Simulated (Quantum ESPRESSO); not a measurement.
# MnS (Rambergite): which magnetic order is lowest, part 2 of 3

Does MnS (Rambergite) prefer parallel or opposed moments, or none?

Quantum ESPRESSO 7.5; PBE with U = 4 eV on Mn d (ortho-atomic projectors); plane waves with GBRV 1.5 PBE potentials, no spin-orbit coupling.

So far, absolute magnetization (μB): step 2 (run 1 (ferro ++)) 10.

The database entry behind the starting cell differs from later determinations by our own check (about 0.3 % short against later determinations), so it need not match the best structure at ambient conditions.

## (3) Run 2, typed as antiferro +−

pw.in

```
&CONTROL
  calculation = 'scf'
  prefix = 'pwscf'
  outdir = './tmp'
  pseudo_dir = './pseudo'
  disk_io = 'nowf'
/
&SYSTEM
  ibrav = 0
  celldm(1) = 8
  nat = 4
  ntyp = 3
  ecutwfc = 40
  ecutrho = 280
  nbnd = 30
  occupations = 'smearing'
  smearing = 'fd'
  degauss = 0.00367493
  nspin = 2
  starting_magnetization(1) = 0.3
  starting_magnetization(2) = -0.3
  starting_magnetization(3) = 0
/
&ELECTRONS
  conv_thr = 8d-09
  electron_maxstep = 150
  mixing_beta = 0.3
/
ATOMIC_SPECIES
Mn1    54.9380 mn_pbe_v1.5.uspp.F.UPF
Mn2    54.9380 mn_pbe_v1.5.uspp.F.UPF
S      32.0600 s_pbe_v1.4.uspp.F.UPF
CELL_PARAMETERS alat
   0.9391938839390    0.0000000000000    0.0000000000000
  -0.4695969419695    0.8133657625591    0.0000000000000
   0.0000000000000    0.0000000000000    1.5193398041991
ATOMIC_POSITIONS crystal
Mn1     0.3333333333    0.6666666667    0.0000000000
Mn2     0.6666666667    0.3333333333    0.5000000000
S       0.3333333333    0.6666666667    0.3850000000
S       0.6666666667    0.3333333333    0.8850000000
K_POINTS automatic
8 8 4 0 0 0
HUBBARD {ortho-atomic}
U Mn1-3d 4.0000
U Mn2-3d 4.0000
```

Command:

```sh
> OMP_NUM_THREADS=1 mpirun -n 4 pw.x -nk 4 -in pw.in > pw.out
```

What it wrote:

```text
[banner, memory and clock lines left out]
Program PWSCF v.7.5 starts

     Message from routine setup:
     using ibrav=0 with symmetry is DISCOURAGED, use correct ibrav instead

     bravais-lattice index     =            0
     lattice parameter (alat)  =       8.0000  a.u.
     unit-cell volume          =     594.2457 (a.u.)^3
     number of atoms/cell      =            4
     number of atomic types    =            3
     number of electrons       =        42.00
     number of Kohn-Sham states=           30
     kinetic-energy cutoff     =      40.0000  Ry
     charge density cutoff     =     280.0000  Ry
     scf convergence threshold =      8.0E-09
     mixing beta               =       0.3000
     number of iterations used =            8  plain     mixing
     Exchange-correlation=  SLA  PW   PBX  PBC
                           (   1   4   3   4   0   0   0)
     Hubbard projectors: ortho-atomic
     Hubbard parameters of DFT+U (Dudarev formulation) in eV:
     U(Mn1-3d) =  4.0000
     U(Mn2-3d) =  4.0000

     Internal variables: lda_plus_u =T, lda_plus_u_kind = 0

     Internal variables: orbital_resolved =F, hub_pot_fix =F, apply_U = F

     celldm(1)=   8.000000  celldm(2)=   0.000000  celldm(3)=   0.000000
     celldm(4)=   0.000000  celldm(5)=   0.000000  celldm(6)=   0.000000

     crystal axes: (cart. coord. in units of alat)
               a(1) = (   0.939194   0.000000   0.000000 )
               a(2) = (  -0.469597   0.813366   0.000000 )
               a(3) = (   0.000000   0.000000   1.519340 )

     reciprocal axes: (cart. coord. in units 2 pi/alat)
               b(1) = (  1.064743  0.614730 -0.000000 )
               b(2) = (  0.000000  1.229459  0.000000 )
               b(3) = (  0.000000 -0.000000  0.658181 )

     PseudoPot. # 1 for Mn read from file:
     mn_pbe_v1.5.uspp.F.UPF
     Pseudo is Ultrasoft + core correction, Zval = 15.0

     PseudoPot. # 2 for Mn read from file:
     mn_pbe_v1.5.uspp.F.UPF
     Pseudo is Ultrasoft + core correction, Zval = 15.0

     PseudoPot. # 3 for S  read from file:
     s_pbe_v1.4.uspp.F.UPF
     Pseudo is Ultrasoft + core correction, Zval =  6.0

     atomic species   valence    mass     pseudopotential
     Mn1              15.00    54.93800     Mn( 1.00)
     Mn2              15.00    54.93800     Mn( 1.00)
     S                 6.00    32.06000     S ( 1.00)

     Starting magnetic structure
     atomic species   magnetization
     Mn1             0.300
     Mn2            -0.300
     S               0.000

      6 Sym. Ops. (no inversion) found

   Cartesian axes

     site n.     atom                  positions (alat units)
         1        Mn1    tau(   1) = (  -0.0000000   0.5422438   0.0000000  )
         2        Mn2    tau(   2) = (   0.4695969   0.2711219   0.7596699  )
         3        S      tau(   3) = (  -0.0000000   0.5422438   0.5849458  )
         4        S      tau(   4) = (   0.4695969   0.2711219   1.3446157  )

     number of k points=    35  Fermi-Dirac smearing, width (Ry)=  0.0037
                       cart. coord. in units 2pi/alat
        k(    1) = (   0.0000000   0.0000000   0.0000000), wk =   0.0039062
        k(    2) = (   0.0000000   0.0000000   0.1645452), wk =   0.0078125
        k(    3) = (   0.0000000   0.0000000  -0.3290903), wk =   0.0039062
        k(    4) = (   0.0000000   0.1536824   0.0000000), wk =   0.0234375
        k(    5) = (   0.0000000   0.1536824   0.1645452), wk =   0.0234375
        [... 30 further k-points ...]

     Dense  grid:    46931 G-vectors     FFT dimensions: (  45,  45,  72)

     Smooth grid:    20269 G-vectors     FFT dimensions: (  32,  32,  50)

     Check: negative core charge=   -0.000033
     Generating pointlists ...
     new r_m :   0.2350 (alat units)  1.8800 (a.u.) for type    1
     new r_m :   0.2350 (alat units)  1.8800 (a.u.) for type    2
     new r_m :   0.2350 (alat units)  1.8800 (a.u.) for type    3

     Initial potential from superposition of free atoms

     starting charge      40.9998, renormalised to      42.0000

     STARTING HUBBARD OCCUPATIONS:

     =================== HUBBARD OCCUPATIONS ===================
     ------------------------ ATOM    1 ------------------------
     Tr[ns(  1)] (up, down, total) =   5.00000  0.00000  5.00000
     Atomic magnetic moment for atom   1 =   5.00000
     [... lines left out ...]
     ------------------------ ATOM    2 ------------------------
     Tr[ns(  2)] (up, down, total) =   0.00000  5.00000  5.00000
     Atomic magnetic moment for atom   2 =  -5.00000
     [... lines left out ...]
     Number of occupied Hubbard levels =   10.0000

     Atomic wfc used for Hubbard projectors are orthogonalized

     Starting wfcs are   34 randomized atomic wfcs

     Self-consistent Calculation

     iteration #  1     ecut=    40.00 Ry     beta= 0.30
     Davidson diagonalization with overlap
     ethr =  1.00E-02,  avg # of iterations =  4.2

     =================== HUBBARD OCCUPATIONS ===================
     ------------------------ ATOM    1 ------------------------
     Tr[ns(  1)] (up, down, total) =   4.82915  0.15699  4.98613
     Atomic magnetic moment for atom   1 =   4.67216
     [... lines left out ...]
     ------------------------ ATOM    2 ------------------------
     Tr[ns(  2)] (up, down, total) =   0.15697  4.82921  4.98618
     Atomic magnetic moment for atom   2 =  -4.67224
     [... lines left out ...]
     Number of occupied Hubbard levels =    9.9723

     total energy              =    -470.47199013 Ry
     estimated scf accuracy    <       1.00695157 Ry

     total magnetization       =     0.00 Bohr mag/cell
     absolute magnetization    =     9.68 Bohr mag/cell

     iteration #  2     ecut=    40.00 Ry     beta= 0.30
     Davidson diagonalization with overlap
     ethr =  2.40E-03,  avg # of iterations =  2.0

     total energy              =    -470.64097844 Ry
     estimated scf accuracy    <       0.05577190 Ry

     total magnetization       =     0.00 Bohr mag/cell
     absolute magnetization    =     9.74 Bohr mag/cell

     [... further iterations left out ...]

     iteration # 13     ecut=    40.00 Ry     beta= 0.30
     Davidson diagonalization with overlap
     ethr =  7.72E-11,  avg # of iterations =  4.6

     negative rho (up, down):  5.125E-04 5.125E-04

     total energy              =    -470.66587970 Ry
     estimated scf accuracy    <       0.00000001 Ry

     total magnetization       =     0.00 Bohr mag/cell
     absolute magnetization    =     9.75 Bohr mag/cell

     iteration # 14     ecut=    40.00 Ry     beta= 0.30
     Davidson diagonalization with overlap
     ethr =  2.54E-11,  avg # of iterations =  2.3

     negative rho (up, down):  5.124E-04 5.124E-04

     Magnetic moment per site  (integrated on atomic sphere of radius R)
     atom   1 (R=0.235)  charge= 12.8853  magn=  4.3132
     atom   2 (R=0.235)  charge= 12.8853  magn= -4.3132
     atom   3 (R=0.235)  charge=  4.2107  magn= -0.0179
     atom   4 (R=0.235)  charge=  4.2107  magn=  0.0179

     End of self-consistent calculation

     =================== HUBBARD OCCUPATIONS ===================
     ------------------------ ATOM    1 ------------------------
     Tr[ns(  1)] (up, down, total) =   4.95250  0.28834  5.24084
     Atomic magnetic moment for atom   1 =   4.66416
     [... lines left out ...]
     ------------------------ ATOM    2 ------------------------
     Tr[ns(  2)] (up, down, total) =   0.28834  4.95250  5.24084
     Atomic magnetic moment for atom   2 =  -4.66416
     [... lines left out ...]
     Number of occupied Hubbard levels =   10.4817

     [... lines left out ...]
     the Fermi energy is     7.8481 ev

!    total energy              =    -470.66587971 Ry
     estimated scf accuracy    <          5.1E-10 Ry
     smearing contrib. (-TS)   =      -0.00000000 Ry
     internal energy E=F+TS    =    -470.66587971 Ry

     The total energy is F=E-TS. E is the sum of the following terms:
     one-electron contribution =    -316.60918869 Ry
     hartree contribution      =     169.15999632 Ry
     xc contribution           =     -70.43527818 Ry
     ewald contribution        =    -252.87415758 Ry
     Hubbard energy            =       0.09274842 Ry

     total magnetization       =    -0.00 Bohr mag/cell
     absolute magnetization    =     9.75 Bohr mag/cell

     convergence has been achieved in  14 iterations
```

It took 32 s on 4 MPI ranks of Intel Xeon Platinum 8488C (Sapphire Rapids), shared host; peak memory 0.62 GiB; 2.1 min of CPU time.

Spin moment in the atom's sphere by atom:

```csv
atom,spin moment in the atom's sphere (μB)
Mn1,4.31
Mn2,-4.31
S3,-0.02
S4,0.02
```

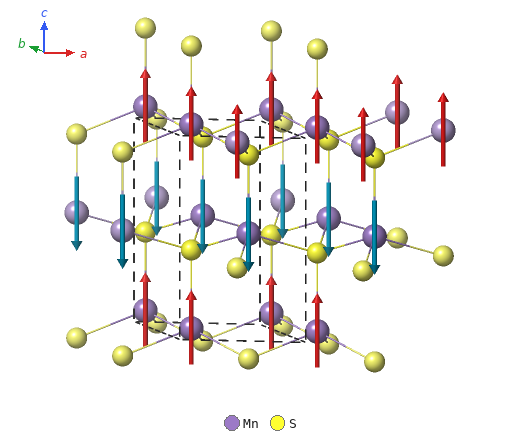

Spin moment in the atom's sphere as arrows, the longest 4.31 μB. Up and down stand for the sign. Arrows give size and sign along the axis of quantisation, drawn up and down the page. The two directions have two colours. 2×2×1 cells are drawn. Some periodic images of atoms are drawn too.

This step gave:

| Quantity | Value |
| --- | --- |
| smearing term TS | 1.33e-11 eV |
| magnetization | 0 μB |
| absolute magnetization | 9.755 μB |
| final state | antiferromagnetic |

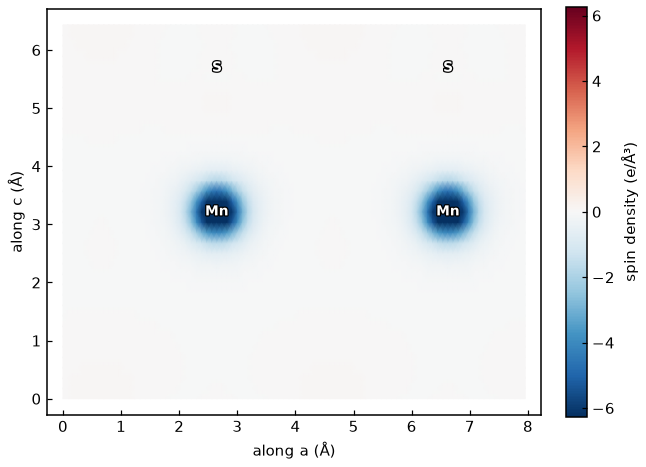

Spin density in the ac plane at fractional y = 0.333, with atoms of Mn and S within 0.2 Å of it.

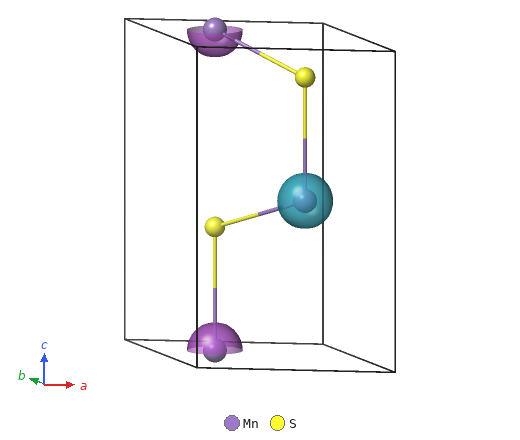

Surfaces of spin density = ±1.6 e/Å³, which hold about 50 % of the integral of its size. The two colours are the two signs.

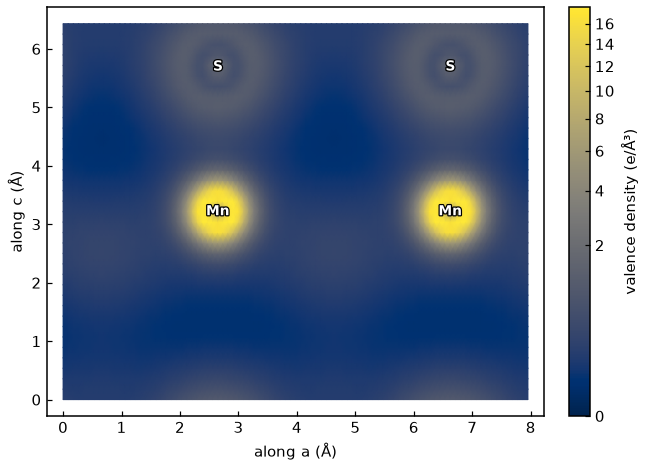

Valence density in the ac plane at fractional y = 0.333, with atoms of Mn and S within 0.2 Å of it. It is the smooth field of the valence electrons, not physical close to the nuclei. The colour scale is stretched toward low values.

## (4) Run 3 (antiferro q=(0,1/2,0) +−−+)

This order needs a doubled cell of 8 atoms. The wavevector q is in fractions of the reciprocal vectors of the crystal's primitive cell, as the cells of these inputs are built from it; moments change sign between cells as cos(2π q·R).

pw.in

```
&CONTROL
  calculation = 'scf'
  prefix = 'pwscf'
  outdir = './tmp'
  pseudo_dir = './pseudo'
  disk_io = 'nowf'
/
&SYSTEM
  ibrav = 0
  celldm(1) = 8
  nat = 8
  ntyp = 3
  ecutwfc = 40
  ecutrho = 280
  nbnd = 55
  occupations = 'smearing'
  smearing = 'fd'
  degauss = 0.00367493
  nspin = 2
  starting_magnetization(1) = 0.3
  starting_magnetization(2) = -0.3
  starting_magnetization(3) = 0
/
&ELECTRONS
  conv_thr = 1.6d-08
  electron_maxstep = 150
  mixing_beta = 0.3
/
ATOMIC_SPECIES
Mn1    54.9380 mn_pbe_v1.5.uspp.F.UPF
Mn2    54.9380 mn_pbe_v1.5.uspp.F.UPF
S      32.0600 s_pbe_v1.4.uspp.F.UPF
CELL_PARAMETERS alat
   0.9391938839390    0.0000000000000    0.0000000000000
  -0.9391938839390    1.6267315251181    0.0000000000000
   0.0000000000000    0.0000000000000    1.5193398041991
ATOMIC_POSITIONS crystal
Mn1     0.3333333333    0.3333333334    0.0000000000
Mn2     0.3333333333    0.8333333333    0.0000000000
Mn2     0.6666666667    0.1666666666    0.5000000000
Mn1     0.6666666667    0.6666666666    0.5000000000
S       0.3333333333    0.3333333334    0.3850000000
S       0.3333333333    0.8333333333    0.3850000000
S       0.6666666667    0.1666666666    0.8850000000
S       0.6666666667    0.6666666666    0.8850000000
K_POINTS automatic
8 4 4 0 0 0
HUBBARD {ortho-atomic}
U Mn1-3d 4.0000
U Mn2-3d 4.0000
```

What it wrote:

```text
     [... lines left out ...]
Program PWSCF v.7.5 starts
     [... lines left out ...]
     number of atoms/cell      =            8
     [... lines left out ...]
     number of electrons       =        84.00
     number of Kohn-Sham states=           55
     kinetic-energy cutoff     =      40.0000  Ry
     charge density cutoff     =     280.0000  Ry
     scf convergence threshold =      1.6E-08
     [... lines left out ...]
      4 Sym. Ops. (no inversion) found ( 2 have fractional translation)
     [... lines left out ...]
     number of k points=    39  Fermi-Dirac smearing, width (Ry)=  0.0037
     [... lines left out ...]
     iteration # 14     ecut=    40.00 Ry     beta= 0.30
     [... lines left out ...]
     Magnetic moment per site  (integrated on atomic sphere of radius R)
     atom   1 (R=0.235)  charge= 12.8872  magn=  4.2898
     atom   2 (R=0.235)  charge= 12.8873  magn= -4.2899
     atom   3 (R=0.235)  charge= 12.8873  magn= -4.2899
     atom   4 (R=0.235)  charge= 12.8872  magn=  4.2898
     atom   5 (R=0.235)  charge=  4.2078  magn=  0.0002
     atom   6 (R=0.235)  charge=  4.2077  magn= -0.0002
     atom   7 (R=0.235)  charge=  4.2077  magn= -0.0002
     atom   8 (R=0.235)  charge=  4.2078  magn=  0.0002
     [... lines left out ...]
     Tr[ns(  1)] (up, down, total) =   4.94913  0.30393  5.25307
     [... lines left out ...]
     Tr[ns(  2)] (up, down, total) =   0.30393  4.94913  5.25306
     [... lines left out ...]
     Tr[ns(  3)] (up, down, total) =   0.30393  4.94913  5.25306
     [... lines left out ...]
     Tr[ns(  4)] (up, down, total) =   4.94913  0.30393  5.25307
     [... lines left out ...]
     the Fermi energy is     7.5945 ev
!    total energy              =    -941.34187563 Ry
     estimated scf accuracy    <          7.1E-09 Ry
     smearing contrib. (-TS)   =      -0.00000000 Ry
     [... lines left out ...]
     total magnetization       =     0.00 Bohr mag/cell
     absolute magnetization    =    19.35 Bohr mag/cell
     convergence has been achieved in  14 iterations
```

It took 2.8 min on 4 MPI ranks; peak memory 1.2 GiB.

Spin moment in the atom's sphere by atom:

```csv
atom,spin moment in the atom's sphere (μB)
Mn1,4.29
Mn2,-4.29
Mn3,-4.29
Mn4,4.29
S5,0.00
S6,0.00
S7,0.00
S8,0.00
```

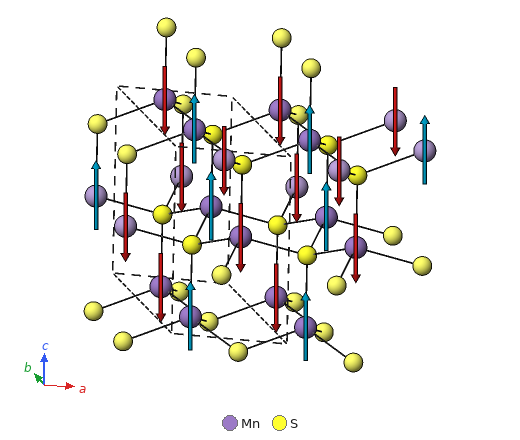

Spin moment in the atom's sphere as arrows, the longest 4.29 μB. Up and down stand for the sign. Arrows give size and sign along the axis of quantisation, drawn up and down the page. The two directions have two colours. 2×1×1 cells are drawn. Some periodic images of atoms are drawn too.

Read from the output:

- smearing term TS: 7.27e-14 eV
- magnetization: 0 μB
- absolute magnetization: 19.35 μB
- final state: antiferromagnetic

## (5) Run 4, typed as antiferro q=(0,1/2,0) +−+−

This order needs a doubled cell of 8 atoms.

Changes to pw.in since step 4:

```diff
@@ -39,4 +39,4 @@
 Mn2     0.3333333333    0.8333333333    0.0000000000
-Mn2     0.6666666667    0.1666666666    0.5000000000
-Mn1     0.6666666667    0.6666666666    0.5000000000
+Mn1     0.6666666667    0.1666666666    0.5000000000
+Mn2     0.6666666667    0.6666666666    0.5000000000
 S       0.3333333333    0.3333333334    0.3850000000
```

What it wrote:

```text
     [... lines left out ...]
Program PWSCF v.7.5 starts
     [... lines left out ...]
     number of atoms/cell      =            8
     [... lines left out ...]
     number of electrons       =        84.00
     number of Kohn-Sham states=           55
     kinetic-energy cutoff     =      40.0000  Ry
     charge density cutoff     =     280.0000  Ry
     scf convergence threshold =      1.6E-08
     [... lines left out ...]
      4 Sym. Ops. (no inversion) found ( 2 have fractional translation)
     [... lines left out ...]
     number of k points=    39  Fermi-Dirac smearing, width (Ry)=  0.0037
     [... lines left out ...]
     iteration # 12     ecut=    40.00 Ry     beta= 0.30
     [... lines left out ...]
     Magnetic moment per site  (integrated on atomic sphere of radius R)
     atom   1 (R=0.235)  charge= 12.8860  magn=  4.3033
     atom   2 (R=0.235)  charge= 12.8860  magn= -4.3033
     atom   3 (R=0.235)  charge= 12.8860  magn=  4.3033
     atom   4 (R=0.235)  charge= 12.8860  magn= -4.3033
     atom   5 (R=0.235)  charge=  4.2093  magn=  0.0202
     atom   6 (R=0.235)  charge=  4.2093  magn= -0.0202
     atom   7 (R=0.235)  charge=  4.2093  magn=  0.0202
     atom   8 (R=0.235)  charge=  4.2093  magn= -0.0202
     [... lines left out ...]
     Tr[ns(  1)] (up, down, total) =   4.95095  0.29523  5.24618
     [... lines left out ...]
     Tr[ns(  2)] (up, down, total) =   0.29524  4.95095  5.24618
     [... lines left out ...]
     Tr[ns(  3)] (up, down, total) =   4.95095  0.29523  5.24618
     [... lines left out ...]
     Tr[ns(  4)] (up, down, total) =   0.29524  4.95095  5.24618
     [... lines left out ...]
     the Fermi energy is     7.7672 ev
!    total energy              =    -941.33640908 Ry
     estimated scf accuracy    <       0.00000002 Ry
     smearing contrib. (-TS)   =      -0.00000000 Ry
     [... lines left out ...]
     total magnetization       =     0.00 Bohr mag/cell
     absolute magnetization    =    19.43 Bohr mag/cell
     convergence has been achieved in  12 iterations
```

The job ended after 2.1 min (4 MPI ranks; peak memory 1.2 GiB; 8.3 min of CPU time).

This step gave:

```yaml
smearing_term_ts: 2.56e-12 eV
magnetization: 0 μB
absolute_magnetization: 19.43 μB
final_state: antiferromagnetic
largest_moment: 4.303 μB
```

(Part 2 of 3 ends here.)

[Logs and program files are shortened in this print: banners, set-up blocks, solver, clock and traceback lines can be left out without a mark of their own.]

[Logs are printed without paths, hosts, clocks, repeated set-up lines and the standing remarks that a program may print on its own settings, such as how far it seeks lower states.]

[Hosts, paths, dates, database ids (printed as entryN), source tags and the programs' standing remarks are cut or masked in the printed files.]

[Where a cell is said to come from a database of computed structures, the database is the Materials Project.]
